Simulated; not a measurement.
# Run report: InSb, single-point calculation

InSb (2 atoms in the cell), computed with DFT, r2SCAN, dispersion d3bj, plane waves, PAW, no spin polarisation.

The structure derives from an entry of the Crystallography Open Database. Figures and captions count atoms from 1; the log counts them from 0 in places.

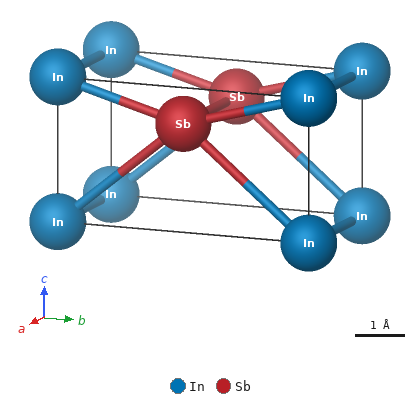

Fig. 1: The structure as given in the input (ball-and-stick view of the cell of the calculation, seen slightly off an axis).

### Input
```yaml
crystal:
  lattice:
    - [2.9190008482, 0.0, 0.0]
    - [0.0, 5.6180016324, 0.0]
    - [0.0, 0.0, 3.0660008908]
  atoms:
    - { symbol: In, position: [0.0, 0.0, 0.0] }
    - { symbol: Sb, position: [0.0, 0.5, 0.75] }
basis:
  ecutwfc: 500
  ecutrho_ratio: 4
kpoints:
  mp_grid: { grid: [12, 6, 12], shift: [0.5, 0.5, 0.5] }
hamiltonian:
  xc: r2scan
  dispersion: d3bj
scf:
  occupations: { method: gaussian, width: 0.05 }
output:
  forces: true
  stress: true
  write_density: true
  write_potential: true
  elf: true
  volumetric_format: npy
```

Run on 4 threads of Arm Neoverse V1, 112 GiB of memory available, shared host.

Launch command:
```bash
dft run input.yaml --threads 4 --pin off --max-ram 9216MiB --backend cpu --events-out ev --progress --plain --runs-dir out
```

### Output
```
Warning: the engine holds no damping parameters fitted to this dispersion correction and functional, so the run takes those fitted to r2scan beside the three-body term, which d3bj leaves out (hamiltonian.dispersion, under Limitations)
Engine: dft, aarch64-unknown-linux-gnu
Pseudopotentials: kind: paw
Pseudopotential: In, paw, valence charge 13, recommended cutoff 500 eV (meta_gga), In.paw
Pseudopotential: Sb, paw, valence charge 15, recommended cutoff 500 eV (meta_gga), Sb.paw
Functional definition: r2SCAN
  parameter k0 = 0.174
  parameter k1 = 0.065
  parameter a1 = 4.9479
  exchange = r2scan_x(k0 = k0, k1 = k1, a1 = a1)
  correlation = r2scan_c
Crystal: 2 atoms, lattice volume = 50.279 Å³
Basis set: ecut = 500 eV, 1281 PW (Γ), exchange–correlation on 96×180×96 points (64 copies of the dense FFT grid, shifted against one another)
Bands: 18, of which v1, the nominal top of the filled ones, is band 14 counted from 1 (13 counted from 0)
Symmetry: 4 space group operations
Space group: Pmm2 (ITA 25), of the structure as read, at distance tolerance 3.7e-5 Å
k-points: 108 of 864 (time reversal used)
Non-local potential: In, projectors of the file, l = 0: 2, l = 1: 2, l = 2: 2, l = 3: 2
Non-local potential: Sb, projectors of the file, l = 0: 2, l = 1: 2, l = 2: 2, l = 3: 2
PAW form: soft (Blöchl's): semilocal exchange-correlation on the pseudo side does not see the compensation charge
PAW frozen core: In, regenerated for the run's functional (the file was generated under x = pbe(κ = 0.804, μ = 0.2195149727645171), c = pbe(β = 0.06672455060314922))
PAW frozen core: Sb, regenerated for the run's functional (the file was generated under x = pbe(κ = 0.804, μ = 0.2195149727645171), c = pbe(β = 0.06672455060314922))
PAW one-centre angular grid: In, 590 points (default); XC on 289 of its mesh's 2783 points in the sphere
PAW one-centre angular grid: Sb, 590 points (default); XC on 160 Gauss nodes
Initial density: superposition of atomic densities (neutral atoms: chi_scale 0, normalization atom), corrected by the library's trained network
Initial wavefunctions: pseudopotential atomic-orbital guess
Functional: x = r2scan, c = r2scan; τ floored in thin density (d = 2e-4 eV/Å³)
SCF iter   1: F=—  HF=-12111.059173 eV  |F-HF|=—  |Δ(HF+E_count)|=         —  Δρ=6.36e-3  dr2=9.73e-3  dr2_τ=4.18e-3  ethr=1.77e-3  ⟨swp⟩=6.1  Hψ=10264  notcnv=0
preconditioner: auto → Kerker (q_TF=auto, 2.475 Å⁻¹)  [metal: Δε(μ)=0.045 eV  Ē_g=15.237 eV  σ=0.050 eV  W_gap=0.48  n_scr=16 (ndim 8)  ℏωp=22.2 eV  f_vac=0.000  D(μ)=0.80/eV (n_scr^D=2)]
SCF iter   2: F=—  HF=-12111.084768 eV  |F-HF|=—  |Δ(HF+E_count)|=   2.56e-2  Δρ=2.97e-3  dr2=2.67e-3  dr2_τ=6.68e-5  ethr=3.47e-5  ⟨swp⟩=2.0  Hψ=4194  notcnv=0  defer=19
preconditioner: auto → none  [insulator: Δε(μ)=0.057 eV  Ē_g=15.190 eV  σ=0.050 eV  W_gap=0.58  n_scr=16 (ndim 8)  ℏωp=22.2 eV  f_vac=0.000  D(μ)=0.75/eV (n_scr^D=2)  ε∞_Penn≈3.1]
SCF iter   3: F=—  HF=-12111.085596 eV  |F-HF|=—  |Δ(HF+E_count)|=   8.28e-4  Δρ=9.18e-4  dr2=1.17e-3  dr2_τ=1.67e-5  ethr=9.54e-6  ⟨swp⟩=2.1  Hψ=2822  notcnv=0  defer=19
SCF iter   4: F=—  HF=-12111.085364 eV  |F-HF|=—  |Δ(HF+E_count)|=   2.33e-4  Δρ=4.23e-4  dr2=1.51e-4  dr2_τ=1.64e-6  ethr=4.16e-6  ⟨swp⟩=2.0  Hψ=2184  notcnv=0  defer=19
SCF iter   5: F=—  HF=-12111.085347 eV  |F-HF|=—  |Δ(HF+E_count)|=   1.69e-5  Δρ=9.94e-5  dr2=4.92e-6  dr2_τ=7.17e-8  ethr=5.40e-7  ⟨swp⟩=2.0  Hψ=2186  notcnv=0  defer=19
SCF iter   6: F=—  HF=-12111.085350 eV  |F-HF|=—  |Δ(HF+E_count)|=   3.60e-6  Δρ=2.56e-5  dr2=2.95e-7  dr2_τ=7.41e-9  ethr=1.76e-8  ⟨swp⟩=2.0  Hψ=2358  notcnv=0  defer=19
SCF iter   7: F=-12111.085351 eV  HF=-12111.085351 eV  |F-HF|=1.90e-9  |Δ(HF+E_count)|=   3.61e-7  Δρ=3.99e-6  dr2=9.51e-9  dr2_τ=2.08e-10  ethr=3.57e-10  ⟨swp⟩=11.3  Hψ=14852  notcnv=0
SCF 1 converged in 7 iterations: F = -12111.085351 eV  dr2 = 9.51e-9
  Residual-converged pass: ⟨swp⟩=1.0  Hψ=2377  notcnv=0  max |occ|·‖R‖ = 7.0e-9 eV (tolerance 1.0e-8 eV)  dr2=9.51e-9  dr2_τ=2.08e-10  dr2_onsite=4.63e-10  max |Δocc| = 1.5e-9
  greatest PAW one-centre occupation: 0.994 electrons in one spin orbital (limit 2), on the Sb atom at site 1 (counted from 0), in its partial waves of l = 2
SCF converged after 7 iterations
Free energy (F): -12111.085351 eV
Harris-Foulkes:  -12111.085351 eV  (|F-HF|=1.90e-9)
Internal energy: -12111.084357 eV  (E = F + TS)
E sigma→0 (E₀):  -12111.084854 eV
Entropy (-TS):   -0.000994 eV (-0.497 meV/atom)
Fermi energy:    11.600527 eV
--- Per-component energies (eV) ---
  E_band       = -168.435903
  E_kinetic    = 451.500097
  E_local      = -2529.760700  (includes V_loc(G=0)·N_el)
  E_nonlocal   = 730.229103
  E_hartree    = 1097.133112
  E_xc         = -330.211586
  E_vxc        = -212.224176  (∫ρ·V_xc dr)
  E_paw        = -8784.668769  (= ΣΔE_a)
  E_vpaw       = -816.968420  (= ΣTr[D̂ρ^β])
  E_aug_tail   = 0.000007  (compensation charges beyond the density's cutoff)
  E_vtau       = 14.521893  (kinetic-family band-sum trace: ∫τ·v_τ [+ j·A + Jᵃ·Aᵃ] dr)
  E_ewald      = -2746.350230
  E_disp       = -0.426974  (pairwise vdW)
  E_core_change = 1.471583  (= ΣΔE_core)
  E_smearing   = -0.000994  (= −TS)
  E_closure    = 0.000000  (closes the sum)
  Σ components = -12111.085351   (vs F -12111.085351, Δ=0.00e0)
--- Forces (eV/Å), atoms counted from 1 ---
  atom   1  In     0.00000000     0.00000000     0.16891337
  atom   2  Sb     0.00000000     0.00000000    -0.16892363
  max |Σ_I F_I| component: 1.03e-5 eV/Å
--- Stress (GPa, compression-positive) ---
        5.194343       0.000000       0.000000
        0.000000       9.654014       0.000000
        0.000000       0.000000       6.234984
  P = ⅓ Tr σ = 7.0278 GPa (70.278 kbar)
--- Band table (eV; the first three rows and the last of 108) ---
  k-point 0: bands = ["-18.5957", "-18.4223", "-18.3190", "-18.3075", "-18.3061", "-4.1552", "-3.9457", "-3.4951", "-3.3945", "-3.2884", "-1.3808", "4.2950", "6.5362", "15.0670", "16.4743", "18.5190", "18.9423", "21.3119"]
  k-point 1: bands = ["-18.5830", "-18.4087", "-18.3276", "-18.3145", "-18.3054", "-4.1244", "-3.8950", "-3.5339", "-3.3917", "-3.3130", "-1.1534", "4.5213", "6.7730", "12.9615", "16.7054", "17.9480", "18.8339", "21.3289"]
  k-point 2: bands = ["-18.5649", "-18.3813", "-18.3425", "-18.3266", "-18.3043", "-4.0853", "-3.7942", "-3.5995", "-3.3870", "-3.3553", "-0.7030", "4.9731", "7.2247", "10.7191", "15.8865", "17.1757", "17.8864", "20.6629"]
  k-point 107: bands = ["-18.4680", "-18.4004", "-18.3719", "-18.2930", "-18.2077", "-3.8877", "-3.7263", "-3.7076", "-3.4886", "-3.0503", "5.1376", "8.1222", "8.5551", "9.3455", "11.3886", "12.3414", "14.8275", "16.4819"]
```

### File rho_z.tsv
```
# z_ang	rho[e/angstrom^3]
# format = dft-planar-average/11
# lattice	2.919000848	0.000000000	0.000000000
# lattice	0.000000000	5.618001632	0.000000000
# lattice	0.000000000	0.000000000	3.066000891
# sites	2
# site	49	0.000000000	0.000000000	0.000000000
# site	51	0.000000000	2.809000816	2.299500668
0.000000	8.784088e-1
0.127750	8.002238e-1
0.255500	6.706052e-1
0.383250	5.192457e-1
0.511000	3.785981e-1
0.638750	2.693053e-1
0.766500	1.972608e-1
0.894250	1.569879e-1
1.022000	1.386672e-1
1.149750	1.350303e-1
1.277500	1.432061e-1
1.405250	1.632687e-1
1.533000	1.991917e-1
1.660750	2.621571e-1
1.788501	3.706391e-1
1.916251	5.384414e-1
2.044001	7.499793e-1
2.171751	9.474497e-1
2.299501	1.060370e0
2.427251	1.062013e0
2.555001	9.937877e-1
2.682751	9.271457e-1
2.810501	9.019703e-1
2.938251	9.014151e-1
```

### File v_z.tsv
```
# z_ang	v_es[eV]	v_tot[eV]
# format = dft-planar-average/11
# xc	r2scan
# density_cutoff_ev	2000
# datasets	In=:simpson_from_first_knot:soft:shift=0	Sb=:simpson_from_first_knot:soft:shift=0
# lattice	2.919000848	0.000000000	0.000000000
# lattice	0.000000000	5.618001632	0.000000000
# lattice	0.000000000	0.000000000	3.066000891
# sites	2
# site	49	0.000000000	0.000000000	0.000000000
# site	51	0.000000000	2.809000816	2.299500668
0.000000	1.906208e0	-1.144005e1
0.127750	3.122288e0	-9.703536e0
0.255500	4.517503e0	-7.603304e0
0.383250	5.963992e0	-5.419791e0
0.511000	7.422931e0	-3.100844e0
0.638750	8.882385e0	-8.014069e-1
0.766500	1.024355e1	1.218269e0
0.894250	1.132984e1	2.748450e0
1.022000	1.195442e1	3.520402e0
1.149750	1.206276e1	3.620389e0
1.277500	1.170086e1	3.095864e0
1.405250	1.093073e1	2.138278e0
1.533000	9.909007e0	6.425236e-1
1.660750	8.812312e0	-9.060343e-1
1.788501	7.748632e0	-2.630332e0
1.916251	6.743807e0	-4.296857e0
2.044001	5.748311e0	-5.841280e0
2.171751	4.631898e0	-7.530936e0
2.299501	3.395177e0	-9.310894e0
2.427251	2.208677e0	-1.104194e1
2.555001	1.258807e0	-1.238977e1
2.682751	6.935881e-1	-1.322530e1
2.810501	6.074078e-1	-1.327260e1
2.938251	1.028251e0	-1.269563e1
```

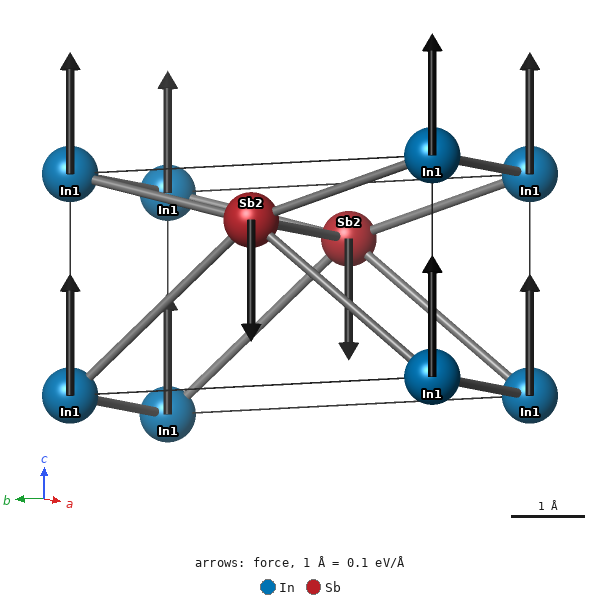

Fig. 2: Forces on the atoms as black arrows (ball-and-stick view of the cell of the calculation, seen at an oblique angle; atoms are numbered from 1 in the order of the input). The largest act on Sb2 (0.17 eV/Å); In1 (0.17 eV/Å). The geometry is not a stationary point of this energy.

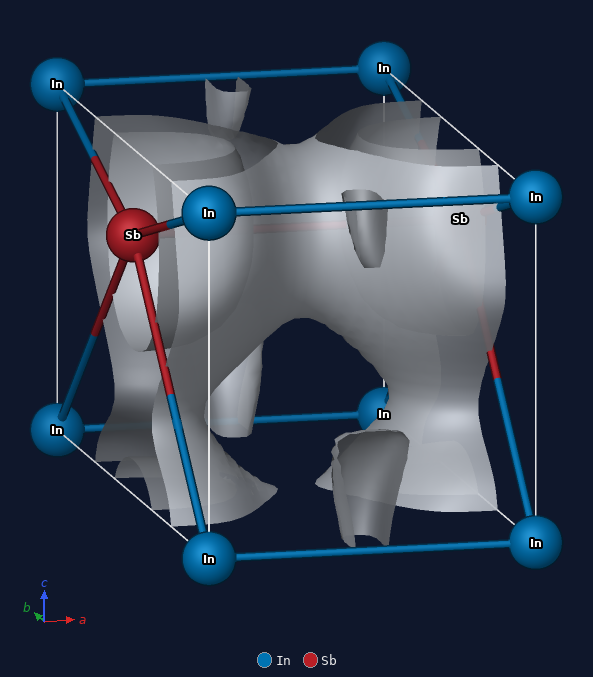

Fig. 3: Isosurface of the ELF at 0.4 (grey), seen slightly off an axis. Only the valence region is drawn (cores and ρ < 0.01 e/Å³ removed). Sticks mark near contacts. The outline is the cell set on symmetry axes. Values along the shortest contacts: In–In (2.92 Å): the ELF is about 0.45 at the midpoint, as expected for metallic bonding. In a PAW calculation such maps are meaningful between the atoms, not at the nuclei.

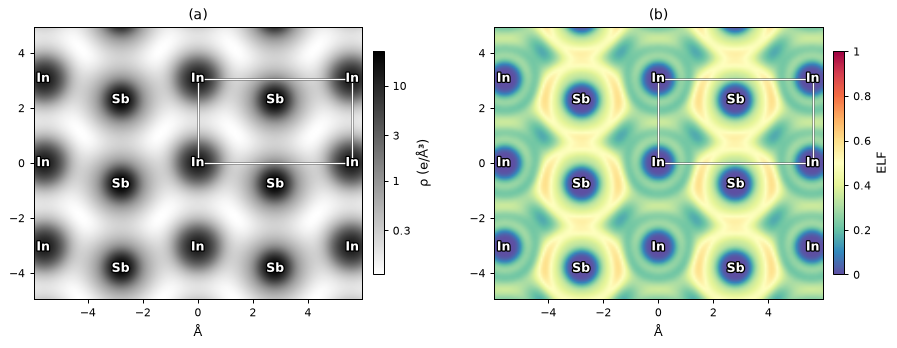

Fig. 4: (a) valence pseudo-density; (b) ELF on the (100) plane of the conventional cell. Away from the nuclei the density in this plane falls to 0.1 e/Å³ at its lowest.

### Summary

| quantity | value |
| --- | --- |
| outcome | converged |
| space group (tolerance 0.01 Å) | Pmm2 (25) |
| electrons treated | 28 |
| free energy | −12111.0854 eV |
| Fermi energy | 11.601 eV |
| pressure | 7.03 GPa |
| largest force (length of the vector) | 0.169 eV/Å |
| wall time | 9.9 s (CPU time 38 s) |
| peak memory | 0.57 GiB |

### Remarks

Settings chosen away from the usual ones: kpoints.mp_grid.shift = [0.5, 0.5, 0.5], hamiltonian.dispersion = "d3bj". Notes on the run: the dispersion correction has no parameters fitted for this combination and takes those fitted for r2SCAN with other terms.
